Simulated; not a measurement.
## Single-point calculation, with input and output: MgAl15P16 (part 1 of 2)

MgAl15P16 (defect cell, 32 atoms in the cell), computed with DFT, PBE, plane waves, PAW, spin-polarised.

The structure derives from a Materials Project entry.

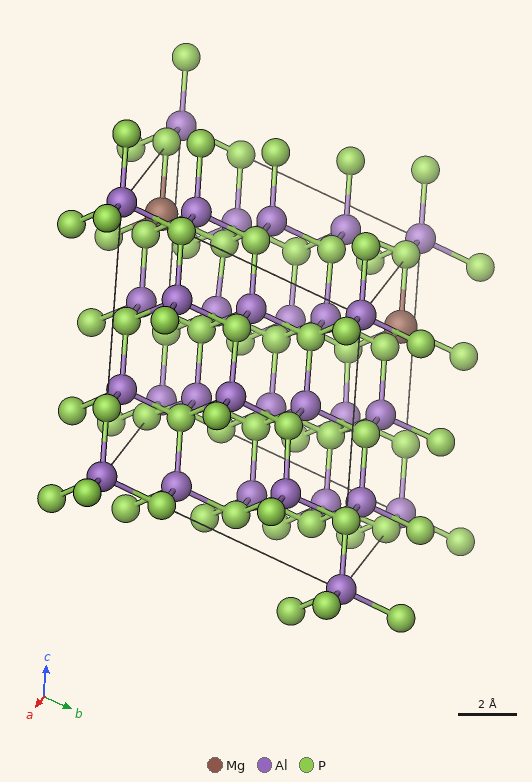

Figure 1. The structure as given in the input (ball-and-stick view of the cell of the calculation, seen slightly off an axis; bonded neighbours outside the cell are drawn too). An atom can appear more than once, as a periodic image.

The input
```yaml
crystal:
  lattice:
    - [5.5073398859, 5.5073398859, -5.5073398859]
    - [-5.5073398859, -5.5073398859, -5.5073398859]
    - [-5.5073398859, 5.5073398859, 5.5073398859]
  atoms:
    - { symbol: Mg, position: [0.2501920751, 0.0003758662, 0.7505189463], spin: 0.2 }
    - { symbol: Al, position: [0.5020267491, 0.7498073226, 0.7502378332] }
    - { symbol: Al, position: [0.749830708, 0.5001399578, 0.7505447098] }
    - { symbol: Al, position: [0.7502903334, 0.0003325344, 0.2506558359] }
    - { symbol: Al, position: [-0.0004619962, 1.0003524519, 0.0024717152] }
    - { symbol: Al, position: [0.2501459285, 0.749715846, 0.0022643879] }
    - { symbol: Al, position: [0.5007415938, 0.5029039196, 0.0012087438] }
    - { symbol: Al, position: [0.7524247546, 0.2508472554, 0.0009390082] }
    - { symbol: Al, position: [-0.0006347675, 0.2525244167, 0.7504333329] }
    - { symbol: Al, position: [0.5023469776, 0.0002774023, 0.499857608] }
    - { symbol: Al, position: [0.7477004863, 0.7481501191, 0.4983459575] }
    - { symbol: Al, position: [-0.0021726898, 0.747949262, 0.2477156077] }
    - { symbol: Al, position: [0.2501367654, 0.4998855199, 0.2501656369] }
    - { symbol: Al, position: [0.5009607276, 0.2511344876, 0.2533593783] }
    - { symbol: Al, position: [-0.0021809255, 0.4976989819, 0.4980474773] }
    - { symbol: Al, position: [0.2500765278, 0.2518777281, 0.4998846456] }
    - { symbol: P, position: [0.2502895296, 1.0006664303, 0.0141182784], spin: 0.2 }
    - { symbol: P, position: [0.5007968066, 0.7527198401, 0.0010248565] }
    - { symbol: P, position: [0.7483876104, 0.49861175, -0.0018527809] }
    - { symbol: P, position: [0.7519723562, 0.0002541452, 0.4998747469] }
    - { symbol: P, position: [-0.0005674736, 1.0001502483, 0.2520433284] }
    - { symbol: P, position: [0.2500981063, 0.7495742523, 0.2521069906] }
    - { symbol: P, position: [0.4979433206, 0.4986900332, 0.2489004502] }
    - { symbol: P, position: [0.7483187922, 0.2478121089, 0.2486793274] }
    - { symbol: P, position: [0.0021832905, 0.2509035902, 0.0009215433] }
    - { symbol: P, position: [0.5133665035, 1.0003324909, 0.7503081056], spin: 0.2 }
    - { symbol: P, position: [0.7517831432, 0.7495863386, 0.7503534523] }
    - { symbol: P, position: [-0.0128295981, 0.7372826259, 0.4873059594], spin: 0.2 }
    - { symbol: P, position: [0.2499901378, 0.5018375994, 0.499799925] }
    - { symbol: P, position: [0.5007857336, 0.2508617591, 0.502815331] }
    - { symbol: P, position: [-0.0007091096, 0.5022357347, 0.7502684454] }
    - { symbol: P, position: [0.2500702859, 0.2638770856, 0.7507474417], spin: 0.2 }
  host:
    lattice:
      - [0.0, 2.7536699429, 2.7536699429]
      - [2.7536699429, 0.0, 2.7536699429]
      - [2.7536699429, 2.7536699429, 0.0]
    atoms:
      - { symbol: Al, position: [0.0, 0.0, 0.0] }
      - { symbol: P, position: [0.75, 0.75, 0.75] }
basis:
  ecutwfc: 420
  xc_grid: 2
kpoints:
  mp_grid: { grid: [2, 2, 2], shift: [0.5, 0.5, 0.5] }
hamiltonian:
  xc: pbe
scf:
  occupations: { method: gaussian, width: 0.3 }
output:
  forces: true
  eigenvalues: true
magnetization:
  spin_polarized: true
```

Hardware: 4 threads of Intel Xeon (Sapphire Rapids), 32 GiB of memory available, shared host.

Launch command:
```bash
dft run input.yaml --threads 4 --pin off --max-ram 10240MiB --backend cpu --events-out ev --progress --plain --runs-dir out
```

Log
```
Engine: dft, x86_64-unknown-linux-gnu
Pseudopotentials: kind: paw
Pseudopotential: Mg, paw, valence charge 10, recommended cutoff 420 eV (normal), Mg.paw
Pseudopotential: Al, paw, valence charge 3, recommended cutoff 420 eV (normal), Al.paw
Pseudopotential: P, paw, valence charge 5, recommended cutoff 420 eV (normal), P.paw
Functional definition: PBE
  parameter kappa = 0.804
  parameter beta = 0.06672455060314922
  exchange = pbe_x(kappa = kappa, mu = beta*pi^2/3)
  correlation = pbe_c(beta = beta)
Crystal: 32 atoms, lattice volume = 668.168 Å³
Basis set: ecut = 420 eV, 13067 PW (Γ), exchange–correlation on 128×128×128 points (8 copies of the dense FFT grid, shifted against one another)
Bands: 100, of which v1, the nominal top of the filled ones, is band 68 counted from 1 (67 counted from 0)
Symmetry: 1 space group operations
Space group: P1 (ITA 1), of the structure as read, at distance tolerance 8.7e-5 Å
Magnetic group: BNS 1.1 (UNI 1), of the structure as read, at distance tolerance 8.7e-5 Å
k-points: 4 of 8 (time reversal used)
Non-local potential: Mg, projectors of the file, l = 0: 3, l = 1: 2, l = 2: 1
Non-local potential: Al, projectors of the file, l = 0: 2, l = 1: 2, l = 2: 1
Non-local potential: P, projectors of the file, l = 0: 2, l = 1: 2, l = 2: 2
PAW form: soft (Blöchl's): semilocal exchange-correlation on the pseudo side does not see the compensation charge
PAW one-centre angular grid: Mg, 110 points (default); XC on 64 Gauss nodes
PAW one-centre angular grid: Al, 110 points (default); XC on 64 Gauss nodes
PAW one-centre angular grid: P, 110 points (default); XC on 64 Gauss nodes
Initial density: superposition of atomic densities (chi_scale 0.1, normalization cell, long waves kept (reshape's long-wave potential 0.10 eV rms))
Starting moments: Σ|m| = 1 μB on 5 of 32 sites
Initial wavefunctions: pseudopotential atomic-orbital guess
Functional: x = pbe(κ = 0.804, μ = 0.2195149727645171), c = pbe(β = 0.06672455060314922)
SCF iter   1: F=—  HF=-22101.450711 eV  |F-HF|=—  |Δ(HF+E_count)|=         —  Δρ=2.38e-2 (↑2.23e-2 ↓2.38e-2)  dr2=2.03e1  dr2_m=9.91e-2  M=0.176 μB ∫|m|=0.237 μB  β_m=0.30  ethr=3.10e-3  ⟨swp⟩=8.1  Hψ=4213  notcnv=0
preconditioner: auto → Resta (q_TF=auto, 2.090 Å⁻¹)  ε∞=4.4  [insulator: Δε(μ)=2.894 eV  Ē_g=8.759 eV  σ=0.300 eV  W_gap=0.75  n_scr=86 (ndim 8)  ℏωp=16.2 eV  f_vac=0.000  D(μ)=7.68/eV (n_scr^D=42)  ε∞_Penn≈4.4]
spin=Collinear: Resta preconditioning applied to the charge; magnetization (m = ρ↑ − ρ↓) channel mixes plain (no charge-response kernel on spin).
SCF iter   2: F=—  HF=-22098.319680 eV  |F-HF|=—  |Δ(HF+E_count)|=    3.13e0  Δρ=1.68e-2 (↑1.58e-2 ↓1.68e-2)  dr2=9.20e0  dr2_m=4.94e-2  M=0.167 μB ∫|m|=0.213 μB  β_m=0.30  ethr=3.10e-3  ⟨swp⟩=2.2  Hψ=1433  notcnv=0  defer=6
SCF iter   3: F=—  HF=-22096.116335 eV  |F-HF|=—  |Δ(HF+E_count)|=    2.20e0  Δρ=5.25e-3 (↑5.25e-3 ↓4.99e-3)  dr2=5.26e-1  dr2_m=2.48e-2  M=0.152 μB ∫|m|=0.190 μB  β_m=0.30  ethr=3.10e-3  ⟨swp⟩=2.0  Hψ=1168  notcnv=0  defer=6
SCF iter   4: F=—  HF=-22096.091058 eV  |F-HF|=—  |Δ(HF+E_count)|=   2.53e-2  Δρ=1.93e-3 (↑1.93e-3 ↓1.92e-3)  dr2=4.45e-2  dr2_m=1.28e-2  M=0.118 μB ∫|m|=0.156 μB  β_m=0.30  ethr=3.90e-4  ⟨swp⟩=2.1  Hψ=1176  notcnv=0  defer=200
SCF iter   5: F=—  HF=-22096.112304 eV  |F-HF|=—  |Δ(HF+E_count)|=   2.12e-2  Δρ=1.26e-3 (↑1.22e-3 ↓1.26e-3)  dr2=1.27e-2  dr2_m=6.76e-3  M=0.097 μB ∫|m|=0.126 μB  β_m=0.30  ethr=3.30e-5  ⟨swp⟩=2.4  Hψ=923  notcnv=0  defer=200
SCF iter   6: F=—  HF=-22096.124301 eV  |F-HF|=—  |Δ(HF+E_count)|=   1.20e-2  Δρ=8.12e-4 (↑8.12e-4 ↓7.99e-4)  dr2=2.04e-3  dr2_m=3.54e-3  M=0.080 μB ∫|m|=0.106 μB  β_m=0.30  ethr=9.39e-6  ⟨swp⟩=2.0  Hψ=1045  notcnv=0  defer=200
SCF iter   7: F=—  HF=-22096.127111 eV  |F-HF|=—  |Δ(HF+E_count)|=   2.81e-3  Δρ=5.65e-4 (↑5.64e-4 ↓5.65e-4)  dr2=2.20e-4  dr2_m=1.89e-3  M=0.066 μB ∫|m|=0.088 μB  β_m=0.30  ethr=1.51e-6  ⟨swp⟩=2.0  Hψ=1096  notcnv=0  defer=200
Mixer restart at iter 7: flushing history
spin-set hold released at iteration 7 (site moments contracting): the magnetisation degrees of freedom join the quasi-Newton model from the next iteration; the mixer history was flushed
SCF iter   8: F=—  HF=-22096.127700 eV  |F-HF|=—  |Δ(HF+E_count)|=   5.89e-4  Δρ=4.16e-4 (↑4.16e-4 ↓4.16e-4)  dr2=1.31e-4  dr2_m=1.02e-3  M=0.055 μB ∫|m|=0.073 μB  β_m=0.65  ethr=1.63e-7  ⟨swp⟩=2.0  Hψ=842  notcnv=0  defer=200
SCF iter   9: F=—  HF=-22096.128630 eV  |F-HF|=—  |Δ(HF+E_count)|=   9.30e-4  Δρ=5.77e-5 (↑5.50e-5 ↓5.77e-5)  dr2=5.03e-6  dr2_m=1.88e-5  M=0.016 μB ∫|m|=0.023 μB  β_m=0.82  ethr=9.69e-8  ⟨swp⟩=2.1  Hψ=1147  notcnv=0  defer=200
SCF iter  10: F=—  HF=-22096.128895 eV  |F-HF|=—  |Δ(HF+E_count)|=   2.65e-4  Δρ=2.17e-5 (↑2.17e-5 ↓1.87e-5)  dr2=2.62e-6  dr2_m=2.32e-6  M=0.006 μB ∫|m|=0.008 μB  β_m=0.91  ethr=3.73e-9  ⟨swp⟩=3.1  Hψ=1470  notcnv=0  defer=200
SCF iter  11: F=—  HF=-22096.128902 eV  |F-HF|=—  |Δ(HF+E_count)|=   6.61e-6  Δρ=5.61e-6 (↑3.76e-6 ↓5.61e-6)  dr2=5.28e-7  dr2_m=1.06e-7  M=0.001 μB ∫|m|=0.002 μB  β_m=0.87  ethr=1.94e-9  ⟨swp⟩=2.5  Hψ=1148  notcnv=0  defer=200
SCF iter  12: F=—  HF=-22096.128902 eV  |F-HF|=—  |Δ(HF+E_count)|=   1.95e-7  Δρ=1.24e-6 (↑1.24e-6 ↓1.23e-6)  dr2=9.71e-9  dr2_m=7.88e-9  M=0.000 μB ∫|m|=0.000 μB  β_m=0.93  ethr=7.41e-11  ⟨swp⟩=15.6  Hψ=5979  notcnv=0
SCF iter  13: F=—  HF=-22096.128902 eV  |F-HF|=—  |Δ(HF+E_count)|=   2.72e-8  Δρ=3.99e-7 (↑3.48e-7 ↓3.99e-7)  dr2=3.08e-9  dr2_m=5.81e-10  M=0.000 μB ∫|m|=0.000 μB  β_m=0.92  ethr=7.19e-12  ⟨swp⟩=4.0  Hψ=2103  notcnv=0
SCF iter  14: F=-22096.128902 eV  HF=-22096.128902 eV  |F-HF|=3.67e-10  |Δ(HF+E_count)|=   2.08e-9  Δρ=1.09e-7 (↑1.09e-7 ↓9.93e-8)  dr2=6.27e-10  dr2_m=2.19e-11  M=0.000 μB ∫|m|=0.000 μB  ethr=2.28e-12  ⟨swp⟩=3.0  Hψ=1795  notcnv=0
SCF 1 converged in 14 iterations: F = -22096.128902 eV  dr2 = 6.27e-10
  greatest PAW one-centre occupation: 1.000 electrons in one spin orbital (limit 2), on the Mg atom at site 0 (counted from 0), in its partial waves of l = 0
```

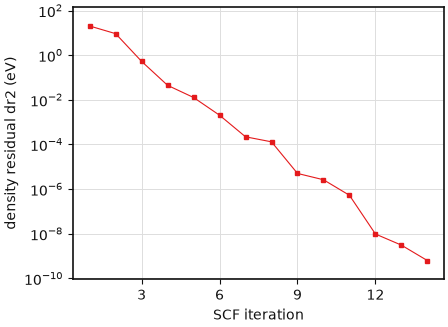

Figure 2. Convergence of the self-consistent field: density residual dr2 against the SCF iteration. The residual falls at every step.

```
WARN: the starting moments were not kept: the SCF closed with an absolute magnetisation of 2.3e-5 μB, where they sum to 1 μB in size (5 sites). That is at most 0.1 of that sum. Measured as dr2_m measures the in/out step, that magnetisation stands 1.0e-11 eV from none, at or under the dr2_threshold of 1.0e-7 eV: it is no larger than a step whose dr2_m would equal this threshold. The system may hold no moment; this SCF shows only that its start led to no more than that. To try another start: raise the starting moments (crystal.atoms[].spin, magnetization.per_species, magnetization.initial_magnetization, or on a non-collinear deck that types none of these the spinor_matrix: blocks that start its atoms; where the total moment is fixed, keep their sum and leave initial_magnetization as it is; typed ones take the place of any that the run laid by itself, positive ones on a crystal's lanthanoids without a Hubbard term where scf.initial_density.shell_occupations: [] is typed) or, if the notice of its spin-set hold's release reads "site moments contracting" or "site moments show no strong build", lengthen the hold (scf.mixing.spin_hold: { on: { confirm: 4 } }). Each may lead to a state that holds a moment. A second SCF, from the converged charge density, with the starting moments and any scf.initial_density.shell_occupations laid on it anew, would have followed, and was not run: the deck does not ask for one (magnetization.retry_lost_moments is false, the default). To let it run, set magnetization.retry_lost_moments: true and run the deck again, where that key's refused combinations let it; where memory then withholds it, that run's warning says so.
SCF converged after 14 iterations
Magnetization: 0.0000 μB (67.5000 up, 67.5000 down)
Absolute magnetization: 0.0000 μB (∫|ρ↑−ρ↓|, with the PAW one-centre terms)
Spin contamination: 0.0000 ħ² per cell (⟨S²⟩ above its minimum at these occupations)
```

The run behind this (32 atoms in its input) took 16 s of wall time on 4 threads of Intel Xeon Platinum 8488C (Sapphire Rapids). The machine was shared with other jobs. The program was a development build.
